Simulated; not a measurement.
# Collinear magnetic orders of YMnNi4

Aim: find out whether YMnNi4 carries moments, and which collinear order costs least.

Main program and level: unnamed code; LDA; plane-wave spin-polarised DFT, collinear, default PAW files, self-consistent single point.

### Step 1. Set-up

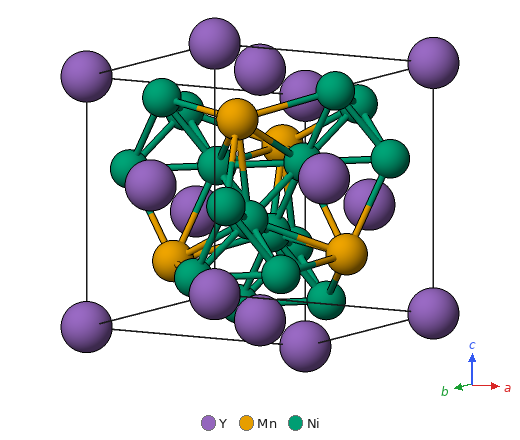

Start, viewed from a free direction; yttrium purple, manganese orange, nickel teal. This picture shows the conventional cell, with its axes. Some periodic images of atoms are drawn too.

### Step 2. Start 1: ferro +++++

The first start has every moment pointing the same way.

input.yaml reads:

```yaml
crystal:
  lattice:
    - [0.0, 3.472464, 3.472464]
    - [3.472464, 0.0, 3.472464]
    - [3.472464, 3.472464, 0.0]
  atoms:
    - { symbol: "Y", position: [0.0, 0.0, 0.0] }
    - { symbol: Mn, position: [0.25, 0.25, 0.25], spin: 3.5 }
    - { symbol: Ni, position: [0.62422433, 0.62422433, 0.127327], spin: 1.0 }
    - { symbol: Ni, position: [0.62422433, 0.127327, 0.62422433], spin: 1.0 }
    - { symbol: Ni, position: [0.127327, 0.62422433, 0.62422433], spin: 1.0 }
    - { symbol: Ni, position: [0.62422433, 0.62422433, 0.62422433], spin: 1.0 }
magnetization:
  spin_polarized: true
kpoints:
  mp_grid: { grid: [8, 8, 8] }
hamiltonian:
  xc: lda
scf:
  occupations: { method: fermi_dirac, width: 0.1 }
  lower_state_search: "off"
checkpoint:
  write: ground.run
  compress: false
  write_wavefunctions: false
  write_every: 100000
```

Started as:

```bash
dft run input.yaml --threads 4 --pin off --max-ram 8192MiB --backend cpu --events-out ev --progress --plain --runs-dir out
```

Numbers of over 12 decimals in the logs are rounded to 6 here.

The log of the run:

```text
Engine: dft, aarch64-unknown-linux-gnu
Pseudopotentials: kind: paw
Pseudopotential: Y, paw, valence charge 11, recommended cutoff 420 eV (normal), Y.paw
Pseudopotential: Mn, paw, valence charge 15, recommended cutoff 420 eV (normal), Mn.paw
Pseudopotential: Ni, paw, valence charge 18, recommended cutoff 420 eV (normal), Ni.paw
Functional definition: SPW92
  exchange = slater_x
  correlation = pw_c
Crystal: 6 atoms, lattice volume = 83.742 Å³
Basis set: ecut = 420 eV, 1639 PW (Γ)
Bands: 64, of which v1, the nominal top of the filled ones, is band 49 counted from 1 (48 counted from 0)
Symmetry: 24 space group operations
Space group: F-43m (ITA 216), of the structure as read, at distance tolerance 4.4e-5 Å
Magnetic group: BNS 216.74 (UNI 1576), of the structure as read, at distance tolerance 4.4e-5 Å
k-points: 29 of 512 (time reversal used)
Non-local potential: Y, projectors of the file, l = 0: 3, l = 1: 2, l = 2: 2, l = 3: 1
Non-local potential: Mn, projectors of the file, l = 0: 3, l = 1: 2, l = 2: 3, l = 3: 1
Non-local potential: Ni, projectors of the file, l = 0: 3, l = 1: 2, l = 2: 3, l = 3: 1
PAW form: soft (Blöchl's): semilocal exchange-correlation on the pseudo side does not see the compensation charge
PAW frozen core: Y, regenerated for the run's functional, and the local potential with it (the file was generated under x = pbe(κ = 0.804, μ = 0.219515), c = pbe(β = 0.066725))
PAW frozen core: Mn, regenerated for the run's functional, and the local potential with it (the file was generated under x = pbe(κ = 0.804, μ = 0.219515), c = pbe(β = 0.066725))
PAW frozen core: Ni, regenerated for the run's functional, and the local potential with it (the file was generated under x = pbe(κ = 0.804, μ = 0.219515), c = pbe(β = 0.066725))
PAW one-centre angular grid: Y, 590 points (default); XC on 64 Gauss nodes
PAW one-centre angular grid: Mn, 590 points (default); XC on 64 Gauss nodes
PAW one-centre angular grid: Ni, 590 points (default); XC on 64 Gauss nodes
Initial density: superposition of atomic densities (chi_scale 0.1, normalization cell, long waves kept (reshape's long-wave potential 0.00 eV rms))
Starting moments: Σ|m| = 7.5 μB on 5 of 6 sites
Initial wavefunctions: pseudopotential atomic-orbital guess
Functional: x = slater, c = lda
SCF iter   1: F=—  HF=-30681.603753 eV  |F-HF|=—  |Δ(HF+E_count)|=         —  Δρ=7.03e-2 (↑5.56e-2 ↓7.03e-2)  dr2=8.44e0  dr2_m=1.84e0  M=5.400 μB ∫|m|=5.633 μB  β_m=0.30  ethr=3.10e-3  ⟨swp⟩=5.4  Hψ=11354  notcnv=0  defer=58
preconditioner: auto → Kerker (q_TF=auto, 2.801 Å⁻¹)  [metal: Δε(μ)=0.016 eV  Ē_g=9.006 eV  σ=0.100 eV  W_gap=0.04  n_scr=26 (ndim 8)  ℏωp=30.4 eV  f_vac=0.000  D(μ)=5.17/eV (n_scr^D=58)]
spin=Collinear: Kerker preconditioning applied to the charge; magnetization (m = ρ↑ − ρ↓) channel mixes plain (no charge-response kernel on spin).
SCF iter   2: F=—  HF=-30681.331431 eV  |F-HF|=—  |Δ(HF+E_count)|=   2.72e-1  Δρ=5.00e-2 (↑5.00e-2 ↓1.75e-2)  dr2=1.34e0  dr2_m=5.26e-1  M=5.717 μB ∫|m|=6.047 μB  β_m=0.30  ethr=3.10e-3  ⟨swp⟩=2.5  Hψ=6440  notcnv=0  defer=267
SCF iter   3: F=—  HF=-30681.338107 eV  |F-HF|=—  |Δ(HF+E_count)|=   6.68e-3  Δρ=5.03e-2 (↑1.84e-2 ↓5.03e-2)  dr2=1.88e0  dr2_m=8.47e-1  M=5.525 μB ∫|m|=5.832 μB  β_m=0.30  ethr=1.37e-3  ⟨swp⟩=2.5  Hψ=5374  notcnv=0  defer=267
SCF iter   4: F=—  HF=-30681.332074 eV  |F-HF|=—  |Δ(HF+E_count)|=   6.03e-3  Δρ=2.95e-2 (↑1.86e-2 ↓2.95e-2)  dr2=6.09e-1  dr2_m=4.10e-1  M=5.515 μB ∫|m|=5.839 μB  β_m=0.30  ethr=1.37e-3  ⟨swp⟩=2.0  Hψ=4611  notcnv=0  defer=272
SCF iter   5: F=—  HF=-30681.297453 eV  |F-HF|=—  |Δ(HF+E_count)|=   3.46e-2  Δρ=2.10e-2 (↑2.10e-2 ↓8.95e-3)  dr2=6.54e-1  dr2_m=5.87e-2  M=5.474 μB ∫|m|=5.841 μB  β_m=0.30  ethr=6.21e-4  ⟨swp⟩=2.3  Hψ=5633  notcnv=0  defer=272
SCF iter   6: F=—  HF=-30681.287933 eV  |F-HF|=—  |Δ(HF+E_count)|=   9.52e-3  Δρ=1.30e-2 (↑1.30e-2 ↓1.07e-2)  dr2=8.92e-3  dr2_m=1.05e-1  M=5.444 μB ∫|m|=5.802 μB  β_m=0.30  ethr=6.21e-4  ⟨swp⟩=2.0  Hψ=4301  notcnv=0  defer=271
SCF iter   7: F=—  HF=-30681.300878 eV  |F-HF|=—  |Δ(HF+E_count)|=   1.29e-2  Δρ=1.13e-2 (↑1.13e-2 ↓6.89e-3)  dr2=1.73e-2  dr2_m=6.30e-2  M=5.422 μB ∫|m|=5.784 μB  β_m=0.30  ethr=9.10e-6  ⟨swp⟩=2.0  Hψ=5676  notcnv=0  defer=271
SCF iter   8: F=—  HF=-30681.307411 eV  |F-HF|=—  |Δ(HF+E_count)|=   6.53e-3  Δρ=8.77e-3 (↑8.77e-3 ↓7.50e-3)  dr2=2.43e-3  dr2_m=5.04e-2  M=5.398 μB ∫|m|=5.756 μB  β_m=0.30  ethr=9.10e-6  ⟨swp⟩=1.0  Hψ=3484  notcnv=0  defer=271
Mixer restart at iter 8: flushing history
spin-set hold released at iteration 8 (site moments contracting): the magnetisation degrees of freedom join the quasi-Newton model from the next iteration; the mixer history was flushed
SCF iter   9: F=—  HF=-30681.312136 eV  |F-HF|=—  |Δ(HF+E_count)|=   4.72e-3  Δρ=7.74e-3 (↑6.61e-3 ↓7.74e-3)  dr2=2.57e-3  dr2_m=3.93e-2  M=5.376 μB ∫|m|=5.729 μB  β_m=0.65  ethr=2.48e-6  ⟨swp⟩=1.7  Hψ=3877  notcnv=0  defer=271
SCF iter  10: F=—  HF=-30681.330065 eV  |F-HF|=—  |Δ(HF+E_count)|=   1.79e-2  Δρ=8.73e-3 (↑8.73e-3 ↓6.06e-3)  dr2=1.49e-1  dr2_m=2.10e-3  M=5.307 μB ∫|m|=5.654 μB  β_m=0.24  ethr=2.48e-6  ⟨swp⟩=2.3  Hψ=7003  notcnv=0  defer=271  recentre
SCF iter  11: F=—  HF=-30681.318550 eV  |F-HF|=—  |Δ(HF+E_count)|=   1.15e-2  Δρ=4.60e-3 (↑3.86e-3 ↓4.60e-3)  dr2=1.18e-3  dr2_m=1.37e-2  M=5.327 μB ∫|m|=5.663 μB  β_m=0.51  ethr=2.48e-6  ⟨swp⟩=2.0  Hψ=7078  notcnv=0  defer=271
SCF iter  12: F=—  HF=-30681.321493 eV  |F-HF|=—  |Δ(HF+E_count)|=   2.94e-3  Δρ=7.93e-4 (↑7.93e-4 ↓6.46e-4)  dr2=6.97e-4  dr2_m=1.89e-4  M=5.248 μB ∫|m|=5.550 μB  β_m=0.75  ethr=1.21e-6  ⟨swp⟩=2.0  Hψ=5725  notcnv=0  defer=271
SCF iter  13: F=—  HF=-30681.321589 eV  |F-HF|=—  |Δ(HF+E_count)|=   9.63e-5  Δρ=8.03e-4 (↑5.07e-4 ↓8.03e-4)  dr2=1.17e-3  dr2_m=5.84e-5  M=5.240 μB ∫|m|=5.536 μB  β_m=0.88  ethr=7.11e-7  ⟨swp⟩=1.0  Hψ=3531  notcnv=0  defer=271
SCF iter  14: F=—  HF=-30681.321550 eV  |F-HF|=—  |Δ(HF+E_count)|=   3.95e-5  Δρ=2.80e-4 (↑2.80e-4 ↓1.93e-4)  dr2=1.24e-4  dr2_m=2.04e-6  M=5.239 μB ∫|m|=5.531 μB  β_m=0.63  ethr=7.11e-7  ⟨swp⟩=1.5  Hψ=3832  notcnv=0  defer=271
SCF iter  15: F=—  HF=-30681.321530 eV  |F-HF|=—  |Δ(HF+E_count)|=   1.98e-5  Δρ=7.84e-5 (↑5.17e-5 ↓7.84e-5)  dr2=8.89e-6  dr2_m=5.39e-7  M=5.238 μB ∫|m|=5.531 μB  β_m=0.82  ethr=1.27e-7  ⟨swp⟩=2.0  Hψ=4729  notcnv=0  defer=271
SCF iter  16: F=—  HF=-30681.321530 eV  |F-HF|=—  |Δ(HF+E_count)|=   3.24e-7  Δρ=6.12e-5 (↑3.40e-5 ↓6.12e-5)  dr2=6.25e-6  dr2_m=1.62e-7  M=5.238 μB ∫|m|=5.530 μB  β_m=0.91  ethr=9.07e-9  ⟨swp⟩=1.0  Hψ=3440  notcnv=0  defer=271
SCF iter  17: F=-30681.321529 eV  HF=-30681.321529 eV  |F-HF|=4.60e-8  |Δ(HF+E_count)|=   3.87e-7  Δρ=3.20e-6 (↑3.20e-6 ↓2.83e-6)  dr2=5.44e-8  dr2_m=1.53e-10  M=5.238 μB ∫|m|=5.530 μB  ethr=1.02e-10  ⟨swp⟩=2.0  Hψ=10211  notcnv=0
SCF 1 converged in 17 iterations: F = -30681.321529 eV  dr2 = 5.44e-8
  greatest PAW one-centre occupation: 1.003 electrons in one spin orbital (limit 2), on the Mn atom at site 1 (counted from 0), in its partial waves of l = 1
SCF converged after 17 iterations
Magnetization: 5.2378 μB (51.6189 up, 46.3811 down)
Absolute magnetization: 5.5313 μB (∫|ρ↑−ρ↓|, with the PAW one-centre terms)
Spin contamination: 0.1568 ħ² per cell (⟨S²⟩ above its minimum at these occupations)
Per-site moments (μB) at R_I (Å): [(-0.010774, 1.188352), (3.838519, 1.187012), (0.339838, 1.006569), (0.339838, 1.006569), (0.339838, 1.006569), (0.339838, 1.006569)]
Free energy (F): -30681.321529 eV
Harris-Foulkes:  -30681.321529 eV  (|F-HF|=4.60e-8)
Internal energy: -30681.154494 eV  (E = F + TS)
E sigma→0 (E₀):  -30681.238012 eV
Entropy (-TS):   -0.167035 eV (-27.839 meV/atom)
Fermi energy:    15.253881 eV
--- Per-component energies (eV) ---
  E_band       = -1595.272012
  E_kinetic    = 1743.729724
  E_local      = -18606.391132  (includes V_loc(G=0)·N_el)
  E_nonlocal   = 2860.010208
  E_hartree    = 7827.171968
  E_xc         = -622.172078
  E_vxc        = -780.819416  (∫ρ·V_xc dr)
  E_paw        = -10224.268764  (= ΣΔE_a)
  E_vpaw       = -2466.151986  (= ΣTr[D̂ρ^β])
  E_aug_tail   = 0.001897  (compensation charges beyond the density's cutoff)
  E_ewald      = -13661.686337
  E_core_change = 2.450021  (= ΣΔE_core)
  E_smearing   = -0.167035  (= −TS)
  E_closure    = -0.000000  (closes the sum)
  Σ components = -30681.321529   (vs F -30681.321529, Δ=0.00e0)
```

Elapsed: 11 s, on 4 threads of Arm Neoverse V2, shared host; peak memory 0.54 GiB; 41 s of CPU time.

The column dr2 measures how far the density is from self-consistency, as an energy; F and HF (Harris–Foulkes) agree once it is small.

Site moment by atom:

| atom | site moment (μB) |
| --- | --- |
| Y1 | -0.01 |
| Mn2 | 3.84 |
| Ni3 | 0.34 |
| Ni4 | 0.34 |
| Ni5 | 0.34 |
| Ni6 | 0.34 |

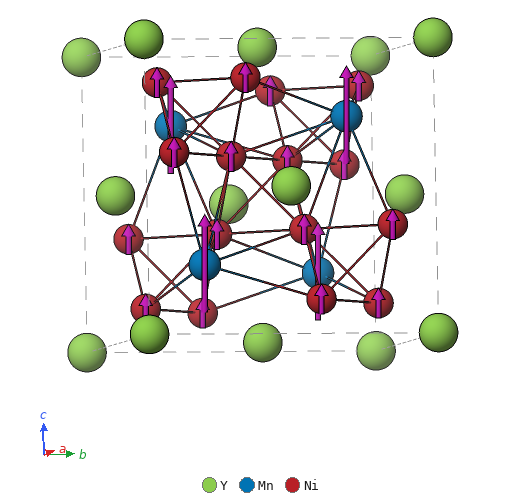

Site moment as arrows, the longest 3.84 μB. Up and down stand for the sign. Arrows give size and sign along the axis of quantisation, drawn up and down the page. Each arrow also spans its atom, so small moments look longer than they are. Some periodic images of atoms are drawn too.

The run ends ferromagnetic, with moments up to 3.84 μB.

### Step 3. Order 2, typed as ferri +++−−

Now an order with opposed moments, at the same cutoff and smearing.

input.yaml, the sections that differ from step 2:

```yaml
crystal:
  lattice:
    - [0.0, 3.472464, 3.472464]
    - [3.472464, 0.0, 3.472464]
    - [3.472464, 3.472464, 0.0]
  atoms:
    - { symbol: "Y", position: [0.0, 0.0, 0.0] }
    - { symbol: Mn, position: [0.25, 0.25, 0.25], spin: 3.5 }
    - { symbol: Ni, position: [0.62422433, 0.62422433, 0.127327], spin: 1.0 }
    - { symbol: Ni, position: [0.62422433, 0.127327, 0.62422433], spin: 1.0 }
    - { symbol: Ni, position: [0.127327, 0.62422433, 0.62422433], spin: -1.0 }
    - { symbol: Ni, position: [0.62422433, 0.62422433, 0.62422433], spin: -1.0 }
output:
  write_density: true
  write_potential: true
  elf: true
  volumetric_format: npy
# magnetization, kpoints, hamiltonian, scf, checkpoint: as in step 2
```

The log of the run:

```text
[...]
Crystal: 6 atoms, lattice volume = 83.742 Å³
Basis set: ecut = 420 eV, 1639 PW (Γ)
Bands: 64, of which v1, the nominal top of the filled ones, is band 49 counted from 1 (48 counted from 0)
Symmetry: 4 space group operations
[...]
k-points: 95 of 512 (time reversal used)
[...]
Starting moments: Σ|m| = 7.5 μB on 5 of 6 sites
[...]
SCF iter   1: F=—  HF=-30681.434968 eV  |F-HF|=—  |Δ(HF+E_count)|=         —  Δρ=8.00e-2 (↑8.00e-2 ↓7.69e-2)  dr2=1.11e1  dr2_m=3.10e0  M=4.161 μB ∫|m|=5.178 μB  β_m=0.30  ethr=3.10e-3  ⟨swp⟩=5.1  Hψ=37216  notcnv=0  defer=383
[...]
SCF iter  24: F=-30681.321529 eV  HF=-30681.321529 eV  |F-HF|=6.17e-8  |Δ(HF+E_count)|=   1.86e-8  Δρ=5.91e-6 (↑3.60e-6 ↓5.91e-6)  dr2=6.37e-8  dr2_m=1.07e-9  M=5.238 μB ∫|m|=5.530 μB  ethr=1.02e-10  ⟨swp⟩=7.3  Hψ=34735  notcnv=0
SCF 1 converged in 24 iterations: F = -30681.321529 eV  dr2 = 6.37e-8
[...]
SCF converged after 24 iterations
Magnetization: 5.2378 μB (51.6189 up, 46.3811 down)
Absolute magnetization: 5.5313 μB (∫|ρ↑−ρ↓|, with the PAW one-centre terms)
[...]
Per-site moments (μB) at R_I (Å): [(-0.010771, 1.188352), (3.838569, 1.187012), (0.339826, 1.006569), (0.339826, 1.006569), (0.339809, 1.006569), (0.339809, 1.006569)]
Free energy (F): -30681.321529 eV
[...]
Internal energy: -30681.154499 eV  (E = F + TS)
E sigma→0 (E₀):  -30681.238014 eV
Entropy (-TS):   -0.167030 eV (-27.838 meV/atom)
Fermi energy:    15.253889 eV
[...]
--- Band table (eV; the first three rows and the last of 190) ---
  k-point 0 ↑: bands = [... 45 lower, 14.2340, 14.2340, 15.1774, 15.1774, 15.1774, 15.4909, 15.4909, 15.4909, ... 11 higher]
  k-point 1 ↑: bands = [... 45 lower, 14.3509, 14.3510, 14.8975, 14.8975, 14.9669, 15.1773, 15.6305, 15.6305, ... 11 higher]
  k-point 2 ↑: bands = [... 45 lower, 14.2072, 14.3823, 14.3823, 14.5602, 14.5602, 15.1773, 15.8204, 15.8204, ... 11 higher]
  k-point 94 ↓: bands = [... 45 lower, 14.8424, 15.3129, 15.3706, 16.2683, 16.2753, 16.2822, 16.3008, 16.7990, ... 11 higher]
```

Wall time 56 s (4 threads); peak memory 0.93 GiB.

Site moment by atom:

| atom | site moment (μB) |
| --- | --- |
| Y1 | -0.01 |
| Mn2 | 3.84 |
| Ni3 | 0.34 |
| Ni4 | 0.34 |
| Ni5 | 0.34 |
| Ni6 | 0.34 |

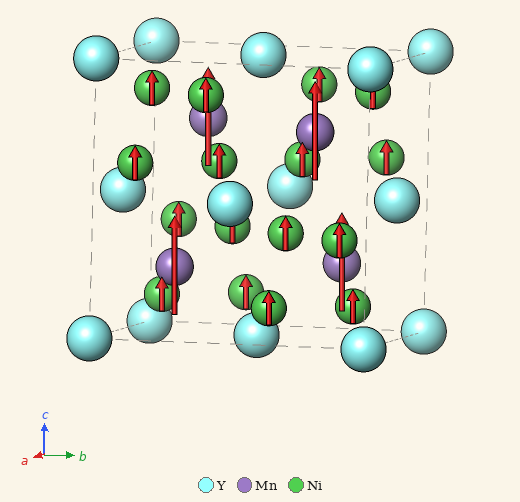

Site moment as arrows, the longest 3.84 μB. Up and down stand for the sign. Arrows give size and sign along the axis of quantisation, drawn up and down the page. Each arrow also spans its atom, so small moments look longer than they are. Some periodic images of atoms are drawn too.

The run ends ferromagnetic, with moments up to 3.84 μB; some typed moments turned over.

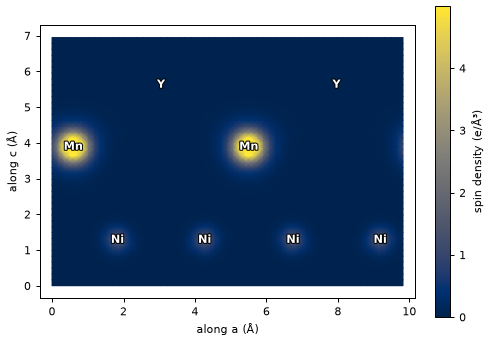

Spin density in the ac plane of a cell with a along [110], b along [-110] and c along [001] of the cube at fractional y = 0.000, with atoms of Y and Mn and Ni within 0.2 Å of it. The map starts off the cell's origin, so that atoms lie inside it.

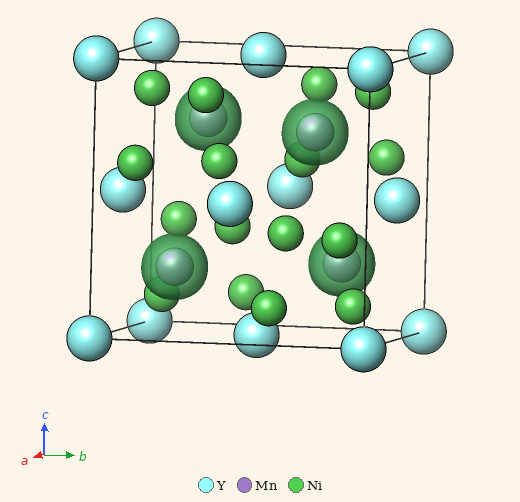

Surface of spin density = 0.3 e/Å³, which holds about 70 % of the integral of its size.

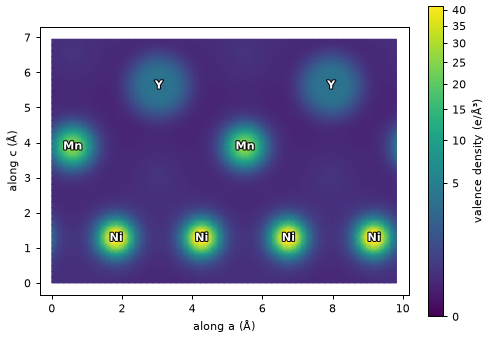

Valence density in the ac plane of a cell with a along [110], b along [-110] and c along [001] of the cube at fractional y = 0.000, with atoms of Y and Mn and Ni within 0.2 Å of it. It is the smooth field of the valence electrons, not physical close to the nuclei. The map starts off the cell's origin, so that atoms lie inside it. The colour scale is stretched toward low values.

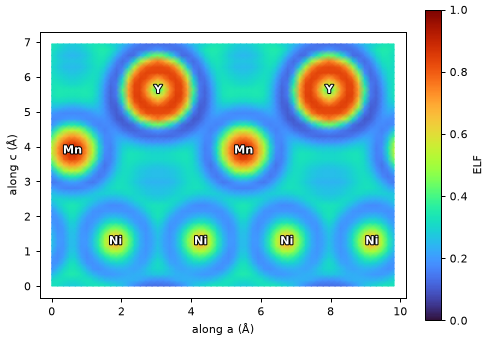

ELF in the ac plane of a cell with a along [110], b along [-110] and c along [001] of the cube at fractional y = 0.000, with atoms of Y and Mn and Ni within 0.2 Å of it. It is the smooth field of the valence electrons, not physical close to the nuclei. The map starts off the cell's origin, so that atoms lie inside it.

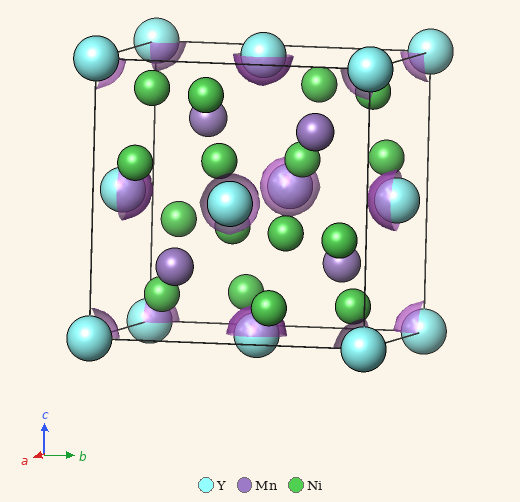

Surface of ELF = 0.8.

(Part 1 of 2 ends here.)

[Logs and program files are shortened in this print: banners, set-up blocks, solver, clock and traceback lines can be left out without a mark of their own.]

[Logs are printed without paths, hosts, clocks, repeated set-up lines and the standing remarks that a program may print on its own settings, such as how far it seeks lower states.]

[Hosts, paths, dates, database ids (printed as entryN), source tags and the programs' standing remarks are cut or masked in the printed files.]

[Where a cell is said to come from a database of computed structures, the database is the Materials Project.]
